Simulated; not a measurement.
**Molecular dynamics, with input and output: CH3F2InSe (part 1 of 2)**

CH3F2InSe, SMILES C[Se][In]([F])[F], computed with RKS revPBE-d4/def2-SVP.

The geometry comes from this level: PBE0-D4/def2-TZVP. Figures and captions count atoms from 1; the log counts them from 0 in places.

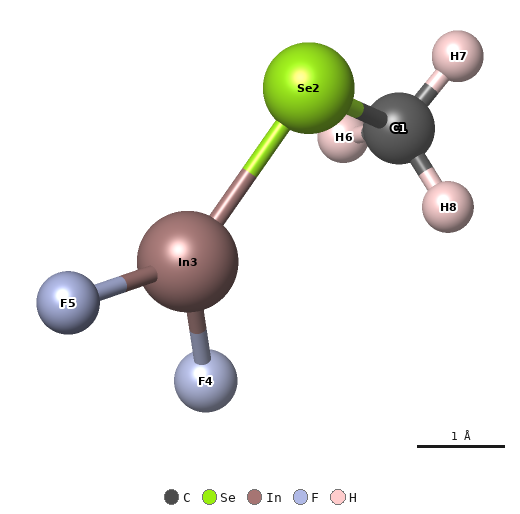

The starting structure (ball-and-stick view, seen at a tilt; atoms are numbered from 1 in the order of the input). Sticks mark near contacts.

Input
```yaml
crystal:
  periodic: [false, false, false]
  atoms:
    - {symbol: C, position_ang: [-0.627431, -0.763226, 1.174392]}
    - {symbol: Se, position_ang: [0.749043, 0.639750, 1.173600]}
    - {symbol: In, position_ang: [0.842864, 0.991520, -1.254692]}
    - {symbol: F, position_ang: [-0.291237, -0.049456, -2.440376]}
    - {symbol: F, position_ang: [1.938161, 2.223659, -2.263831]}
    - {symbol: H, position_ang: [-0.286794, -1.636190, 0.625140]}
    - {symbol: H, position_ang: [-0.765298, -1.018601, 2.223795]}
    - {symbol: H, position_ang: [-1.559309, -0.387455, 0.761951]}
basis:
  gaussian: {orbitals: def2-SVP}
hamiltonian: {xc: {name: revPBE}, dispersion: d4}
md: {timestep: 1 fs, n_steps: 30, ensemble: nvt_langevin, temperature: 1500, initial_velocities: maxwell_boltzmann, friction: 0.01, seed: 907}
```

Launch command:
```bash
dft run in.yaml --threads 4 --pin off --events-out ev --progress --plain --max-ram 10444MiB
```

The program's output
```
Functional definition: revPBE
  name "revPBE"
  cite "Zhang & Yang, Phys. Rev. Lett. 80, 890 (1998) doi:10.1103/PhysRevLett.80.890"
  cite "Perdew, Burke & Ernzerhof, Phys. Rev. Lett. 77, 3865 (1996) doi:10.1103/PhysRevLett.77.3865"
  parameter kappa = 1.245
  parameter beta = 0.06672455060314922
  exchange = pbe_x(kappa = kappa, mu = beta*pi^2/3)
  correlation = pbe_c(beta = beta)
1290 factors; their error is unknown
mean field evaluation 1: about -77015.3585 eV, gradient 7.3e1 eV
mean field evaluation 2: about -76927.9572 eV, gradient 2.2e2 eV
mean field evaluation 4: about -77025.4172 eV, gradient 1.7e1 eV
mean field evaluation 8: about -77026.1221 eV, gradient 3.5e-1 eV
mean field evaluation 16: about -77025.9899 eV, gradient 7.8e-5 eV
mean field -77025.98994642 eV, -2830.6529204399 hartree, gradient 1.8e-5 eV, S^2 0.000000; 0 other end points of the search recorded, 0 dependent functions left out
the calculation of the forces begins
reference -77025.99000932 eV, -2830.6529227512 hartree; 41, 41 occupied and 74, 74 virtual orbitals, 1290 factors
md step     0: t =     0.00 fs  T =  1312.5 K  F+E_penalty+E_count = -77026.44765672 eV  E_kin = 1.357230 eV  (29 SCF iters)
these checks for a lower state are left out or cut short: starts, cluster_reference, orbital_swaps, neighbouring_geometries, increment
1290 factors; their error is unknown
mean field -77025.95484229 eV, -2830.6516303867 hartree, gradient 1.4e-5 eV, S^2 0.000000; 0 other end points of the search recorded, 0 dependent functions left out
the calculation of the forces begins
reference -77025.95490517 eV, -2830.6516326975 hartree; 41, 41 occupied and 74, 74 virtual orbitals, 1290 factors
md step     1: t =     1.00 fs  T =  1296.0 K  F+E_penalty+E_count = -77026.41213541 eV  E_kin = 1.340163 eV  (29 SCF iters, 5 dispersion substeps)
[... from here on the SCF iterations and repeated set-up lines of each step are left out, up to the last step ...]
md step     2: t =     2.00 fs  T =  1255.5 K  F+E_penalty+E_count = -77026.37677275 eV  E_kin = 1.298315 eV  (30 SCF iters, 5 dispersion substeps)
md step     3: t =     3.00 fs  T =  1290.6 K  F+E_penalty+E_count = -77026.36405643 eV  E_kin = 1.334564 eV  (30 SCF iters, 5 dispersion substeps)
md step     4: t =     4.00 fs  T =  1358.1 K  F+E_penalty+E_count = -77026.34172876 eV  E_kin = 1.404376 eV  (30 SCF iters, 5 dispersion substeps)
md step     5: t =     5.00 fs  T =  1307.7 K  F+E_penalty+E_count = -77026.27867777 eV  E_kin = 1.352283 eV  (32 SCF iters, 5 dispersion substeps)
md step     6: t =     6.00 fs  T =  1129.4 K  F+E_penalty+E_count = -77026.19828570 eV  E_kin = 1.167850 eV  (32 SCF iters, 5 dispersion substeps)
md step     7: t =     7.00 fs  T =  1031.7 K  F+E_penalty+E_count = -77026.15076741 eV  E_kin = 1.066849 eV  (32 SCF iters, 5 dispersion substeps)
md step     8: t =     8.00 fs  T =  1049.2 K  F+E_penalty+E_count = -77026.16968347 eV  E_kin = 1.084982 eV  (32 SCF iters, 5 dispersion substeps)
md step     9: t =     9.00 fs  T =  1174.8 K  F+E_penalty+E_count = -77026.22320154 eV  E_kin = 1.214889 eV  (32 SCF iters, 5 dispersion substeps)
md step    10: t =    10.00 fs  T =  1145.3 K  F+E_penalty+E_count = -77026.24670205 eV  E_kin = 1.184339 eV  (31 SCF iters, 5 dispersion substeps)
md step    11: t =    11.00 fs  T =   849.1 K  F+E_penalty+E_count = -77026.18569734 eV  E_kin = 0.878009 eV  (32 SCF iters, 5 dispersion substeps)
md step    12: t =    12.00 fs  T =   937.4 K  F+E_penalty+E_count = -77026.09937535 eV  E_kin = 0.969297 eV  (32 SCF iters, 5 dispersion substeps)
md step    13: t =    13.00 fs  T =   978.1 K  F+E_penalty+E_count = -77026.10030898 eV  E_kin = 1.011428 eV  (32 SCF iters, 5 dispersion substeps)
md step    14: t =    14.00 fs  T =  1057.0 K  F+E_penalty+E_count = -77026.19224141 eV  E_kin = 1.093051 eV  (32 SCF iters, 5 dispersion substeps)
md step    15: t =    15.00 fs  T =  1088.4 K  F+E_penalty+E_count = -77026.23742617 eV  E_kin = 1.125488 eV  (32 SCF iters, 5 dispersion substeps)
md step    16: t =    16.00 fs  T =   953.3 K  F+E_penalty+E_count = -77026.17808506 eV  E_kin = 0.985792 eV  (32 SCF iters, 5 dispersion substeps)
md step    17: t =    17.00 fs  T =   886.5 K  F+E_penalty+E_count = -77026.09400398 eV  E_kin = 0.916723 eV  (32 SCF iters, 5 dispersion substeps)
md step    18: t =    18.00 fs  T =   880.0 K  F+E_penalty+E_count = -77026.06125211 eV  E_kin = 0.909960 eV  (31 SCF iters, 5 dispersion substeps)
md step    19: t =    19.00 fs  T =   887.5 K  F+E_penalty+E_count = -77026.10811035 eV  E_kin = 0.917747 eV  (33 SCF iters, 5 dispersion substeps)
md step    20: t =    20.00 fs  T =   945.7 K  F+E_penalty+E_count = -77026.18395818 eV  E_kin = 0.977924 eV  (32 SCF iters, 5 dispersion substeps)
md step    21: t =    21.00 fs  T =   955.7 K  F+E_penalty+E_count = -77026.20857691 eV  E_kin = 0.988257 eV  (31 SCF iters, 5 dispersion substeps)
md step    22: t =    22.00 fs  T =   976.4 K  F+E_penalty+E_count = -77026.12126690 eV  E_kin = 1.009630 eV  (32 SCF iters, 5 dispersion substeps)
md step    23: t =    23.00 fs  T =   937.1 K  F+E_penalty+E_count = -77026.02549888 eV  E_kin = 0.969034 eV  (32 SCF iters, 5 dispersion substeps)
md step    24: t =    24.00 fs  T =   996.3 K  F+E_penalty+E_count = -77026.05617119 eV  E_kin = 1.030211 eV  (32 SCF iters, 5 dispersion substeps)
md step    25: t =    25.00 fs  T =   931.5 K  F+E_penalty+E_count = -77026.12919929 eV  E_kin = 0.963208 eV  (32 SCF iters, 5 dispersion substeps)
md step    26: t =    26.00 fs  T =   944.3 K  F+E_penalty+E_count = -77026.11775209 eV  E_kin = 0.976455 eV  (32 SCF iters, 5 dispersion substeps)
md step    27: t =    27.00 fs  T =   859.2 K  F+E_penalty+E_count = -77026.02237189 eV  E_kin = 0.888503 eV  (32 SCF iters, 5 dispersion substeps)
md step    28: t =    28.00 fs  T =   748.4 K  F+E_penalty+E_count = -77025.92740839 eV  E_kin = 0.773902 eV  (32 SCF iters, 5 dispersion substeps)
md step    29: t =    29.00 fs  T =   849.3 K  F+E_penalty+E_count = -77025.89798729 eV  E_kin = 0.878288 eV  (32 SCF iters, 5 dispersion substeps)
these checks for a lower state are left out or cut short: starts, cluster_reference, orbital_swaps, neighbouring_geometries, increment
1290 factors; their error is unknown
mean field -77025.50113455 eV, -2830.6349569348 hartree, gradient 1.9e-5 eV, S^2 0.000000; 0 other end points of the search recorded, 0 dependent functions left out
the calculation of the forces begins
reference -77025.50119797 eV, -2830.6349592654 hartree; 41, 41 occupied and 74, 74 virtual orbitals, 1290 factors
1290 factors; their error is unknown
mean field evaluation 256: about -77023.6086 eV, gradient 2.9e1 eV
mean field -77025.50113455 eV, -2830.6349569348 hartree, gradient 1.8e-5 eV, S^2 0.000000; 1 other end points of the search recorded, 0 dependent functions left out
the calculation of the forces begins
reference -77025.50119797 eV, -2830.6349592654 hartree; 41, 41 occupied and 74, 74 virtual orbitals, 1290 factors
md step    30: t =    30.00 fs  T =   942.5 K  F+E_penalty+E_count = -77025.94686371 eV  E_kin = 0.974598 eV  (31 SCF iters, 5 dispersion substeps)
```

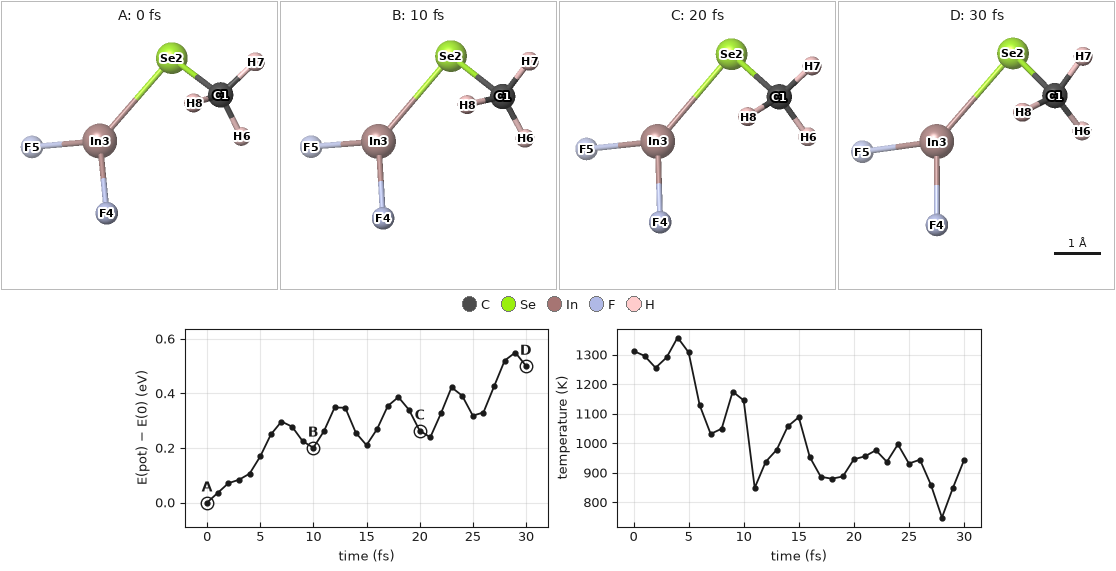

Frames of the molecular dynamics (ball-and-stick, seen at a tilt) above the curves, on which the letters mark them. The trajectory kept here has 31 frames over 30 fs. The temperature starts at 1312 K, ranges from 748 to 1358 K and averages 924 K over the second half. The potential energy ends 0.501 eV above its first value. After an unweighted best fit of the last frame on the first, the root-mean-square displacement is 0.19 Å.

```
Total energy: -77025.94692713 eV, -2830.6513395099 hartree
Atom 0 at    -0.889237    -0.436134     1.244707 Å, force     0.535942    -0.236501    -0.243713 eV/Å
Atom 1 at     0.754298     0.776610     1.301930 Å, force    -0.450464     0.275724    -1.142625 eV/Å
Atom 2 at     0.779456     0.907634    -1.289186 Å, force     0.825877     0.362422    -1.416196 eV/Å
Atom 3 at    -0.248646    -0.176361    -2.685097 Å, force     0.329117     0.460314     0.925227 eV/Å
Atom 4 at     2.030714     1.997088    -2.568681 Å, force    -0.927567    -0.744849     1.190059 eV/Å
Atom 5 at    -0.347728    -1.427741     0.953453 Å, force    -1.677158     1.174900     0.384520 eV/Å
Atom 6 at    -1.153524    -0.377289     2.338303 Å, force    -0.203851    -0.473368    -0.703603 eV/Å
Atom 7 at    -1.768768    -0.043218     0.571694 Å, force     1.568105    -0.818642     1.006331 eV/Å
Dipole moment:    -0.373637    -0.222601     0.982993 e Å
```

Trajectory as extended XYZ (Å, eV, eV/Å), 25 of the 31 frames kept, from step=0 to step=30
```
8
Properties=species:S:1:pos:R:3:forces:R:3 step=0 time_fs=0.0 energy=-77026.44766 temperature=1312.5
C    -0.6274   -0.7632    1.1744    0.1649   0.1707  -0.0468
Se    0.7490    0.6398    1.1736    0.2920   0.2307   0.6464
In    0.8429    0.9915   -1.2547   -0.0197  -0.0693   0.4660
F    -0.2912   -0.0495   -2.4404   -0.5918  -0.5482  -0.5669
F     1.9382    2.2237   -2.2638    0.6281   0.7005  -0.5273
H    -0.2868   -1.6362    0.6251    0.1649  -0.5121  -0.3078
H    -0.7653   -1.0186    2.2238   -0.0928  -0.1572   0.5685
H    -1.5593   -0.3875    0.7620   -0.5457   0.1850  -0.2320
8
Properties=species:S:1:pos:R:3:forces:R:3 step=1 time_fs=1.0 energy=-77026.41214 temperature=1296.0
C    -0.6422   -0.7665    1.1820    0.2823   1.1628   0.6714
Se    0.7510    0.6483    1.1778    0.2014   0.0449   0.6105
In    0.8424    0.9880   -1.2565   -0.1551  -0.2222   0.5470
F    -0.2852   -0.0554   -2.4524   -0.5412  -0.5037  -0.5063
F     1.9369    2.2127   -2.2643    0.7168   0.7980  -0.6060
H    -0.3034   -1.6236    0.6560    0.4452  -1.2982  -0.7357
H    -0.8078   -0.9820    2.2398   -0.0619  -0.1783   0.4188
H    -1.5355   -0.3495    0.7507   -0.8874   0.1966  -0.3997
8
Properties=species:S:1:pos:R:3:forces:R:3 step=2 time_fs=2.0 energy=-77026.37677 temperature=1255.5
C    -0.6576   -0.7695    1.1890    0.0890   1.9558   1.1820
Se    0.7532    0.6571    1.1815    0.1230  -0.1311   0.5857
In    0.8417    0.9846   -1.2582   -0.2705  -0.3539   0.6273
F    -0.2785   -0.0622   -2.4628   -0.5031  -0.4703  -0.4600
F     1.9355    2.2028   -2.2646    0.7989   0.8879  -0.6796
H    -0.3165   -1.6226    0.6813    0.5583  -1.7056  -0.9337
H    -0.8504   -0.9462    2.2596    0.0120  -0.1773   0.0638
H    -1.5214   -0.3044    0.7383   -0.8076  -0.0055  -0.3856
8
Properties=species:S:1:pos:R:3:forces:R:3 step=4 time_fs=4.0 energy=-77026.34173 temperature=1358.1
C    -0.6878   -0.7718    1.2054    0.0607   1.7534   0.8082
Se    0.7592    0.6752    1.1894   -0.0326  -0.4273   0.5468
In    0.8401    0.9785   -1.2619   -0.5341  -0.6426   0.7774
F    -0.2663   -0.0752   -2.4849   -0.4093  -0.3849  -0.3471
F     1.9342    2.1805   -2.2667    0.9765   1.0759  -0.8366
H    -0.3250   -1.6664    0.7049   -0.0636  -0.4592  -0.1591
H    -0.9397   -0.8781    2.2957    0.2675  -0.2595  -0.5979
H    -1.5106   -0.2179    0.7228   -0.2650  -0.6560  -0.1917
8
Properties=species:S:1:pos:R:3:forces:R:3 step=5 time_fs=5.0 energy=-77026.27868 temperature=1307.7
C    -0.7015   -0.7708    1.2151   -0.0778   1.5342   0.3611
Se    0.7625    0.6834    1.1937   -0.1230  -0.5541   0.5278
In    0.8382    0.9751   -1.2634   -0.6376  -0.7501   0.8049
F    -0.2607   -0.0817   -2.4974   -0.3554  -0.3342  -0.2806
F     1.9349    2.1689   -2.2699    1.0278   1.1253  -0.8784
H    -0.3317   -1.6944    0.7066   -0.4276   0.3614   0.3394
H    -0.9918   -0.8421    2.3091    0.4586  -0.3599  -0.8347
H    -1.5175   -0.1827    0.7189    0.1350  -1.0226  -0.0395
8
Properties=species:S:1:pos:R:3:forces:R:3 step=6 time_fs=6.0 energy=-77026.19829 temperature=1129.4
C    -0.7154   -0.7677    1.2240   -0.2237   1.3450  -0.0201
Se    0.7656    0.6912    1.1976   -0.2385  -0.6797   0.5069
In    0.8359    0.9713   -1.2650   -0.6894  -0.8002   0.7868
F    -0.2567   -0.0882   -2.5084   -0.3064  -0.2870  -0.2183
F     1.9370    2.1583   -2.2751    1.0302   1.1203  -0.8752
H    -0.3480   -1.7186    0.7039   -0.6578   0.9985   0.7377
H    -1.0444   -0.8112    2.3166    0.6501  -0.4536  -0.9808
H    -1.5304   -0.1605    0.7156    0.4354  -1.2434   0.0630
8
Properties=species:S:1:pos:R:3:forces:R:3 step=8 time_fs=8.0 energy=-77026.16968 temperature=1049.2
C    -0.7462   -0.7591    1.2353   -0.1631   1.3131  -0.7304
Se    0.7727    0.7057    1.2052   -0.5177  -0.9143   0.4492
In    0.8308    0.9628   -1.2685   -0.6671  -0.7725   0.7041
F    -0.2521   -0.0995   -2.5262   -0.2440  -0.2219  -0.1296
F     1.9455    2.1398   -2.2868    0.9433   1.0116  -0.7839
H    -0.4051   -1.7260    0.7057   -0.5836   1.2187   0.9239
H    -1.1263   -0.7854    2.2957    0.7168  -0.4987  -0.4871
H    -1.5494   -0.1543    0.7025    0.5155  -1.1359   0.0537
```

Cost: a run of the calculation behind this (8 atoms in its input) took 33 s on 4 threads of Arm Neoverse V2. The host was shared, so the time is rough. The program was a development build.
